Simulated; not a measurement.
# Mo (bcc) as a reference phase

A reference phase for chemical potentials: Mo (bcc).

Calculated with an electronic-structure code; plane-wave PAW DFT, PBEsol; relaxation of a reference phase for chemical potentials; PAW set soft_1.

### Step 1. The structure

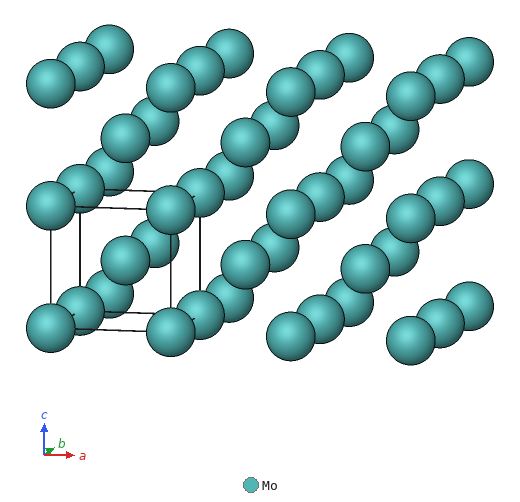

Start, viewed slightly off an axis; molybdenum teal. 3×2×2 cells are drawn. This picture shows the conventional cell, with its axes. Some periodic images of atoms are drawn too.

### Step 2. Reference phase

Lattice and positions are set free, within the symmetry that the program keeps.

Input file pbesol/input.yaml:

```yaml
crystal:
  lattice:
    - [-1.57365, 1.57365, 1.57365]
    - [1.57365, -1.57365, 1.57365]
    - [1.57365, 1.57365, -1.57365]
  atoms:
    - { symbol: Mo, position: [0.0, 0.0, 0.0] }
basis:
  ecutwfc: 420
  xc_grid: 2
hamiltonian:
  xc: pbesol
  pseudopotentials: { kind: paw, paw: { folder: soft_1 }, xc_functional: pbe }
kpoints:
  mp_grid: { grid: [17, 17, 17] }
scf:
  occupations: { method: fermi_dirac, width: 0.05 }
  max_iter: 150
output:
  forces: true
  stress: true
relax:
  f_tol: 0.01
  max_steps: 60
  cell: {}
checkpoint:
  write: "../pbesol.run"
  compress: false
  write_wavefunctions: false
  write_every: 100000
```

Launch:

```console
dft run input.yaml --threads 2 --pin off --max-ram 7536MiB --backend cpu --events-out ev --progress --plain --runs-dir out
```

Numbers of over 12 decimals in the logs are rounded to 6 here.

Log:

```text
[... repeated set-up lines and file paths are left out, and long positions are rounded to six places ...]
Engine: dft, aarch64-unknown-linux-gnu
Pseudopotentials: kind: paw
Pseudopotential: Mo, paw, valence charge 14, recommended cutoff 420 eV (normal), soft_1/Mo.paw
Functional definition: PBEsol
  exchange = pbesol_x
  correlation = pbesol_c
Crystal: 1 atoms, lattice volume = 15.588 Å³
Basis set: ecut = 420 eV, 321 PW (Γ), exchange–correlation on 40×40×40 points (8 copies of the dense FFT grid, shifted against one another)
Bands: 11, of which v1, the nominal top of the filled ones, is band 7 counted from 1 (6 counted from 0)
Symmetry: 48 space group operations
Space group: Im-3m (ITA 229), of the structure as read, at distance tolerance 2.5e-5 Å
k-points: 165 of 4913
Non-local potential: Mo, projectors of the file, l = 0: 3, l = 1: 2, l = 2: 2, l = 3: 1
PAW form: soft (Blöchl's): semilocal exchange-correlation on the pseudo side does not see the compensation charge
PAW frozen core: Mo, regenerated for the run's functional, and the local potential with it (the file was generated under x = pbe(κ = 0.804, μ = 0.219515), c = pbe(β = 0.066725))
PAW one-centre angular grid: Mo, 590 points (default); XC on 64 Gauss nodes
Initial density: superposition of atomic densities (chi_scale 0.1, normalization cell)
Initial wavefunctions: pseudopotential atomic-orbital guess
Functional: x = pbesol(κ = 0.804, μ = 0.123457), c = pbesol(β = 0.046)
SCF iter   1: F=—  HF=-4898.229014 eV  |F-HF|=—  |Δ(HF+E_count)|=         —  Δρ=1.10e-1  dr2=1.90e0  ethr=3.10e-3  ⟨swp⟩=5.1  Hψ=10382  notcnv=0
preconditioner: auto → none  [metal: Δε(μ)=0.005 eV  Ē_g=8.701 eV  σ=0.050 eV  W_gap=0.02  n_scr=0 (ndim 8)  ℏωp=23.0 eV  f_vac=0.000  D(μ)=0.47/eV (n_scr^D=0)]
SCF iter   2: F=—  HF=-4897.516161 eV  |F-HF|=—  |Δ(HF+E_count)|=   7.13e-1  Δρ=3.25e-2  dr2=5.62e-2  ethr=3.10e-3  ⟨swp⟩=2.0  Hψ=4808  notcnv=0  defer=8
SCF iter   3: F=—  HF=-4897.504893 eV  |F-HF|=—  |Δ(HF+E_count)|=   1.13e-2  Δρ=1.34e-2  dr2=9.24e-3  ethr=4.01e-4  ⟨swp⟩=1.0  Hψ=1919  notcnv=0  defer=8
SCF iter   4: F=—  HF=-4897.503048 eV  |F-HF|=—  |Δ(HF+E_count)|=   1.85e-3  Δρ=4.10e-4  dr2=6.49e-6  ethr=6.60e-5  ⟨swp⟩=1.0  Hψ=1835  notcnv=0  defer=8
SCF iter   5: F=—  HF=-4897.503086 eV  |F-HF|=—  |Δ(HF+E_count)|=   3.83e-5  Δρ=1.20e-4  dr2=4.66e-7  ethr=7.14e-10  ⟨swp⟩=5.0  Hψ=6529  notcnv=0
SCF iter   6: F=-4897.503086 eV  HF=-4897.503086 eV  |F-HF|=2.45e-8  |Δ(HF+E_count)|=   1.30e-7  Δρ=3.15e-5  dr2=4.17e-8  ethr=7.14e-10  ⟨swp⟩=4.0  Hψ=5934  notcnv=0
SCF 1 converged in 6 iterations: F = -4897.503086 eV  dr2 = 4.17e-8
  greatest PAW one-centre occupation: 0.999 electrons in one spin orbital (limit 2), on the Mo atom at site 0 (counted from 0), in its partial waves of l = 0
relax step   1: F+E_penalty+E_count = -4897.50308577 eV  Δ(F+E_penalty+E_count) = +0.000e0 eV  max|allowed force component| = 0.000e0 eV/Å  Δτ_max = 0.0000 Å  P = -4.411 GPa  Ω = 15.588 Å³  (6 SCF iters, dr2 threshold 1.00e-7 eV, accepted)
[... the SCF cycles and remarks between the steps are left out from here to the last step ...]
relax step   2: F+E_penalty+E_count = -4897.49209120 eV  Δ(F+E_penalty+E_count) = +1.099e-2 eV  max|allowed force component| = 0.000e0 eV/Å  Δτ_max = 0.0000 Å  P = +9.788 GPa  Ω = 14.844 Å³  energy of the carried Pulay correction = +1.073e-4 eV  (5 SCF iters, dr2 threshold 1.00e-7 eV, rejected (line search))
relax step   3: F+E_penalty+E_count = -4897.50662470 eV  Δ(F+E_penalty+E_count) = -3.539e-3 eV  max|allowed force component| = 0.000e0 eV/Å  Δτ_max = 0.0000 Å  P = -0.234 GPa  Ω = 15.349 Å³  energy of the carried Pulay correction = +3.390e-5 eV  (7 SCF iters, accepted)
relax step   4: F+E_penalty+E_count = -4897.50663592 eV  Δ(F+E_penalty+E_count) = -1.123e-5 eV  max|allowed force component| = 0.000e0 eV/Å  Δτ_max = 0.0000 Å  P = +0.007 GPa  Ω = 15.336 Å³  energy of the carried Pulay correction = +3.578e-5 eV  (2 SCF iters, dr2 threshold 1.00e-7 eV, accepted)
Initial wavefunctions: pseudopotential atomic-orbital guess (no wavefunctions were taken with the density)
iter 1 solved again at ethr=1.33e-8 eV; its pass at ethr=3.10e-3 eV (dr2=1.86e-6 eV) is discarded
SCF iter   1: F=—  HF=-4897.506598 eV  |F-HF|=—  |Δ(HF+E_count)|=         —  Δρ=3.21e-5  dr2=5.36e-8  ethr=1.33e-8  ⟨swp⟩=3.2  Hψ=16075  notcnv=0
SCF iter   2: F=—  HF=-4897.506598 eV  |F-HF|=—  |Δ(HF+E_count)|=   1.23e-8  Δρ=1.39e-5  dr2=1.01e-8  ethr=3.83e-10  ⟨swp⟩=1.1  Hψ=1856  notcnv=0
SCF iter   3: F=—  HF=-4897.506598 eV  |F-HF|=—  |Δ(HF+E_count)|=   1.17e-9  Δρ=1.15e-6  dr2=1.53e-10  ethr=7.24e-11  ⟨swp⟩=2.0  Hψ=2865  notcnv=0
SCF iter   4: F=-4897.506598 eV  HF=-4897.506598 eV  |F-HF|=5.46e-12  |Δ(HF+E_count)|=  1.91e-11  Δρ=3.53e-7  dr2=4.44e-12  ethr=1.00e-12  ⟨swp⟩=5.0  Hψ=6538  notcnv=0
SCF 5 converged in 4 iterations: F = -4897.506598 eV  dr2 = 4.44e-12
relax step   5: F+E_penalty+E_count = -4897.50659809 eV  Δ(F+E_penalty+E_count) = +3.783e-5 eV  max|allowed force component| = 0.000e0 eV/Å  Δτ_max = 0.0000 Å  P = +0.008 GPa  Ω = 15.336 Å³  stress off target by 8.30e-3 GPa  SCF on the basis re-selected at this cell (its energy is not comparable with the rows above)  (4 SCF iters)
basis re-selected at this cell: Δ(F+E_penalty+E_count) = +3.783e-5 eV, ΔP = +0.001 GPa vs the last step (what re-selecting the basis moved, of the pressure what is left beyond the Pulay correction that the steps carried, after the strain that the cell walked [...]
SCF converged after 4 iterations
Free energy (F): -4897.506598 eV
Harris-Foulkes:  -4897.506598 eV  (|F-HF|=5.46e-12)
Internal energy: -4897.502736 eV  (E = F + TS)
E sigma→0 (E₀):  -4897.504667 eV
Entropy (-TS):   -0.003862 eV (-3.862 meV/atom)
Fermi energy:    21.459572 eV
--- Per-component energies (eV) ---
  E_band       = -50.418695
  E_kinetic    = 422.978675
  E_local      = -757.502064  (includes V_loc(G=0)·N_el)
  E_nonlocal   = 149.887335
  E_hartree    = 257.421957
  E_xc         = -175.581313
  E_vxc        = -219.703934  (∫ρ·V_xc dr)
  E_paw        = -3154.288075  (= ΣΔE_a)
  E_vpaw       = -160.922664  (= ΣTr[D̂ρ^β])
  E_aug_tail   = 0.000049  (compensation charges beyond the density's cutoff)
  E_ewald      = -1640.628600
  E_core_change = 0.209300  (= ΣΔE_core)
  E_smearing   = -0.003862  (= −TS)
  E_closure    = 0.000000  (closes the sum)
  Σ components = -4897.506598   (vs F -4897.506598, Δ=0.00e0)
--- Forces (eV/Å), atoms counted from 1 ---
  atom   1  Mo    -0.00000000     0.00000000    -0.00000000
  max |Σ_I F_I| component: 3.03e-32 eV/Å
--- Stress (GPa, compression-positive) ---
        0.008296       0.000000       0.000000
       -0.000000       0.008296       0.000000
        0.000000       0.000000       0.008296
  P = ⅓ Tr σ = 0.0083 GPa (0.083 kbar)
--- Relaxed structure (4 steps of the walk, 3 accepted, 1 SCFs on fresh bases) ---
  F+E_penalty+E_count = -4897.50659809 eV   max|allowed force component| = 0.000e0 eV/Å   (the final SCF, on the basis selected at the relaxed cell)
  cell:  # Å, volume = 15.3357 Å³
    - [-1.565120, 1.565120, 1.565120]
    - [1.565120, -1.565120, 1.565120]
    - [1.565120, 1.565120, -1.565120]
  atoms:
    - { symbol: Mo, position: [0.0, 0.0, 0.0] }
```

Run time: 4.8 s. Hardware: 2 threads of Arm Neoverse V2, shared host; peak memory 0.29 GiB.

The steps of the relaxation:

```csv
step,energy less that of the first step (eV),largest force component (eV/Å),pressure (GPa),volume (Å³)
1,0.0000,0.0000,-4.41,15.59
2,0.0110,0.0000,9.79,14.84
3,-0.0035,0.0000,-0.23,15.35
4,-0.0036,0.0000,0.01,15.34
5*,-0.0035,0.0000,0.01,15.34
```

Relaxation steps marked * repeat the geometry before them on a plane-wave basis chosen anew for their cell, so energy and pressure can jump there. Relaxation step 2 was tried and not accepted.

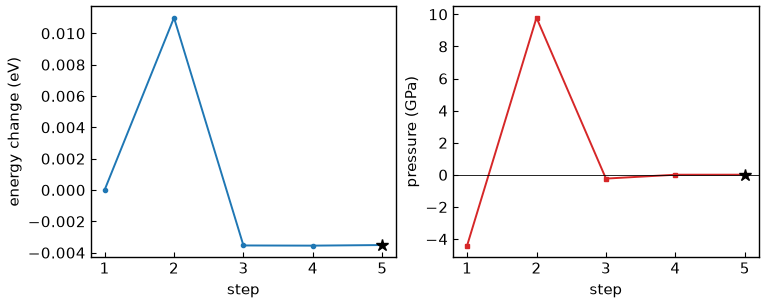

Energy and pressure along the relaxation. Stars mark steps on a basis chosen anew.

```
conventional cell, symmetrised  before  after  change
                         a (Å)   3.147  3.130  -0.5 %
                         b (Å)   3.147  3.130  -0.5 %
                         c (Å)   3.147  3.130  -0.5 %
              volume (Å³/atom)   15.59  15.34  -1.6 %
```

Final coordinates:

```
Mo
1.0
    -1.56512    1.56512    1.56512
     1.56512   -1.56512    1.56512
     1.56512    1.56512   -1.56512
Mo
1
Direct
  0.00000 0.00000 0.00000
```

This step gave:

```yaml
energy_per_atom_on_the_program_s_zero: -4897.5047 eV
```

The relaxation ends with a pressure of 0.01 GPa.

### Step 3. Summary of results

```yaml
volume_per_atom_start_and_end: 15.59 and 15.34 Å³
cell_vectors_at_the_end_lengths: 2.711, 2.711, 2.711 Å
```

The cell shrank by 1.6 % in volume. The energy per atom is on the program's own zero and has a meaning only in differences between runs alike.

[Logs are printed without paths, hosts, clocks, repeated set-up lines and the standing remarks that a program may print on its own settings, such as how far it seeks lower states.]

[Elemental Th, Pa, Ac and Ra were run at their measured lattice, without relaxation.]

[Hosts, paths, dates, database ids (printed as entryN), source tags and the programs' standing remarks are cut or masked in the printed files.]
